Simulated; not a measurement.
Consider EuGe3Pt, space group I4mm.

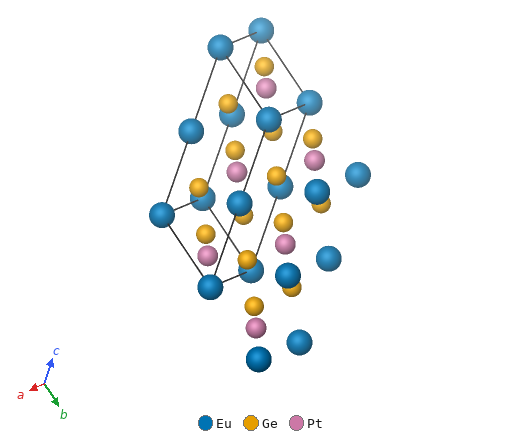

The structure (europium blue, germanium orange, platinum pink). 1×2×1 cells are drawn. Some periodic images of atoms are drawn too.

```xyz
10
Lattice="-2.2317 2.2317 5.0312 2.2317 -2.2317 5.0312 4.4633 4.4633 -10.0625" Properties=species:S:1:pos:R:3 pbc="T T T"
Eu    0.0000    0.0000    0.0000
Eu    2.2317    2.2317   -5.0312
Ge    0.0000    0.0000    4.0703
Ge    2.2317    2.2317   -0.9610
Ge    0.0000    2.2317    2.5849
Ge    2.2317    4.4633   -2.4464
Ge    2.2317    0.0000    2.5849
Ge    4.4633    2.2317   -2.4464
Pt    0.0000    0.0000    6.5156
Pt    2.2317    2.2317    1.4843
```

Level of theory: PBE with U = 6 eV on Eu f; plane-wave spin-polarised DFT, collinear, PAW, self-consistent single point; PAW set soft_1. Settings: cutoff 420 eV, 10×10×5 k-mesh, Fermi-Dirac occupations, smearing width 0.05 eV, search for lower states off, initial order antiferro q=(0,0,1/2) +-, supercell matrix ([1, 0, 0], [0, 1, 0], [0, 0, 2]), start orbitals atoms, PAW set soft 1, starting moments 7 -7 0 0 0 0 0 0 0 0 μB. Functional: PBE with U = 6 eV on Eu f. The cell is a database entry; whether it is the phase that this substance takes at low temperature was not checked, so the results belong to this structure alone. The program's own search for lower states was off in the run that this rests on. The 4f shell is half filled, so it carries no orbital moment to first order.

**Question.** What does the calculation give for the site moment?

By Hund's rule a half-filled 4f shell holds seven parallel spins, so Eu carries about 7 μB. Opposed moments of equal size cancel, so the cell has no net moment. Symmetry leaves 4 kinds of site among the 10 atoms, and equivalent atoms carry values of equal size. Of the site moment by atom, the largest in size is 6.93 μB, on Eu1.

Site moment by atom:

| atom | site moment (μB) |
| --- | --- |
| Eu1 | 6.93 |
| Eu2 | -6.93 |
| Ge3 | 0.00 |
| Ge4 | 0.00 |
| Ge5 | 0.00 |
| Ge6 | 0.00 |
| Ge7 | 0.00 |
| Ge8 | 0.00 |
| Pt9 | 0.00 |
| Pt10 | 0.00 |

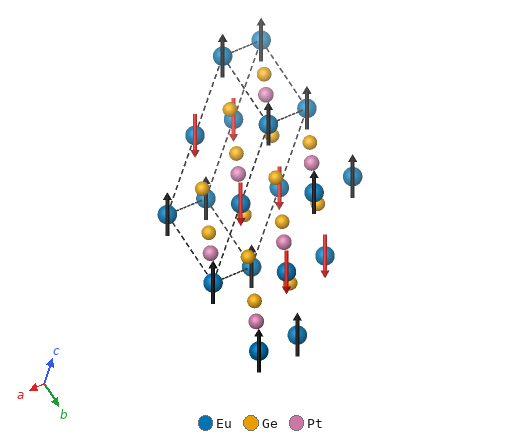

Site moment as arrows, the longest 6.93 μB. Up and down stand for the sign. Arrows give size and sign along the axis of quantisation, drawn up and down the page. The two directions have two colours. 1×2×1 cells are drawn.

Cost of the run (SCF, PBE+U, spin-polarised, EuGe3Pt, 10 atoms, k-mesh 10×10×5, cutoff 420 eV): 2.5 min of wall time on 4 threads of Arm Neoverse N1, shared host.

[Logs and program files are shortened in this print: banners, set-up blocks, solver, clock and traceback lines can be left out without a mark of their own.]

[Logs are printed without paths, hosts, clocks, repeated set-up lines and the standing remarks that a program may print on its own settings, such as how far it seeks lower states.]

[Hosts, paths, dates, database ids (printed as entryN), source tags and the programs' standing remarks are cut or masked in the printed files.]

[Where a cell is said to come from a database of computed structures, the database is the Materials Project.]
